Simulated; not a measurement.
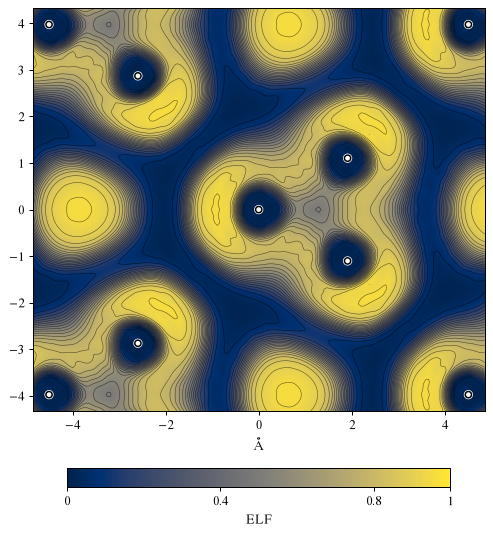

Figure 1: P. Electron localisation function on the (001) plane of the conventional cell. Circles mark the nuclei in the plane (P).

Space group C2/m; a structure from a database of computed crystals, not necessarily the ambient phase.

Computed with DFT PBEsol, scalar-relativistic, plane waves, PAW.

In a PAW calculation such maps are meaningful between the atoms, not at the nuclei.

Input

```
crystal:
  lattice:
    - [4.8279678941, -4.2924736644, 0.0]
    - [4.8279678941, 4.2924736644, 0.0]
    - [-0.0237225834, 0.0, 5.5806204931]
  atoms:
    - { symbol: P, position: [0.84324587, 0.84324587, 0.2510223] }
    - { symbol: P, position: [0.15675413, 0.15675413, 0.7489777] }
    - { symbol: P, position: [0.71497682, 0.71497682, 0.57198429] }
    - { symbol: P, position: [0.28502318, 0.28502318, 0.42801571] }
    - { symbol: P, position: [0.52033886, 0.77448729, 0.25348563] }
    - { symbol: P, position: [0.22551271, 0.47966114, 0.74651437] }
    - { symbol: P, position: [0.47966114, 0.22551271, 0.74651437] }
    - { symbol: P, position: [0.77448729, 0.52033886, 0.25348563] }
basis:
  ecutwfc: 420
kpoints:
  mp_grid: { grid: [4, 4, 4] }
hamiltonian:
  xc: pbesol
scf:
  occupations: { method: gaussian, width: 0.02 }
output:
  forces: true
  stress: true
  eigenvalues: true
  write_density: true
  write_potential: true
  elf: true
  volumetric_format: npy
relax:
  adjacent_minimum: "off"
  f_tol: 0.005
  max_steps: 80
  cell: { stress_tol: 0.05 }
```

Command:

```sh
dft run input.yaml --threads 2 --pin off --max-ram 5120MiB --backend cpu --events-out ev --progress --plain --runs-dir out
```

Below, planes, directions and counts refer to the conventional cell (a = 9.01 Å, b = 7.95 Å, c = 5.34 Å, α = 90.00°, β = 90.58°, γ = 90.00°).

The fields are those of the run's last geometry, not of the input's.

> Describe what can be read from this map.

Atoms in the plane: P.
P–P (2.21 Å): the ELF peaks at about 0.75 between the atoms.
The ELF also peaks beside P, away from the bonds: lone-pair regions.

> Metal or insulator at this level of theory?

It is gapped, with a Kohn–Sham gap of 2.1 eV on the k-point mesh (the band edges may lie off the mesh, which would make the gap smaller).

The PBEsol cell relaxation behind this (8 atoms in its input) took 70 s of wall time on 2 threads of Arm Neoverse V1, with a peak memory of 0.51 GiB. The host was shared, so the time is rough. The program was a development build.
